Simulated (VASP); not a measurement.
# Density of states of SrZn₂Ge₂

SrZn₂Ge₂, tetragonal, space group I4/mmm (No. 139), with a = 4.374 Å and c = 10.389 Å. An r²SCAN+rVV10 calculation by VASP (7 × 7 × 7 k-points). Zero is the Fermi level.

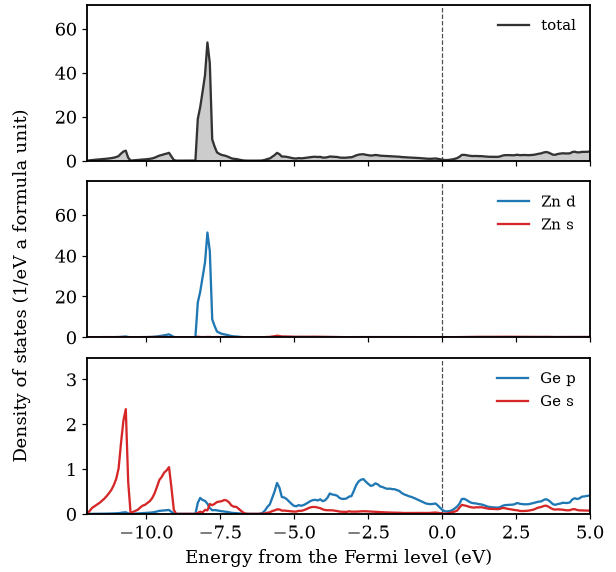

The density of states at the Fermi level is 0.46 per eV and formula unit. That is little: over the 2 eV below, the mean is 1.4, so the Fermi level sits in a dip. The filled states reach without a break from zero down to about −6.0 eV and hold 10 electrons a formula unit. The next group, from −8.3 to −6.8 eV, holds 20 electrons: almost all Zn d. r²SCAN puts such filled d levels too high, by one to three eV. Below them, between −10.4 and −9.1 eV, lie states for 2 electrons. The run's other 30 electrons a formula unit lie deeper. What lies between the atoms' spheres is in the total alone. The run leaves out spin–orbit coupling, which splits some of these states by up to a few tenths of an eV. The run says nothing on whether this crystal structure is the stable one.

Measured cost: 1.7 min on 4 MPI ranks of AMD EPYC 9R45 (Zen 5), shared host (VASP, SCF and DOS, r2SCAN+rVV10, SrZn2Ge2, 5 atoms, k-mesh 7×7×7, cutoff 410 eV).
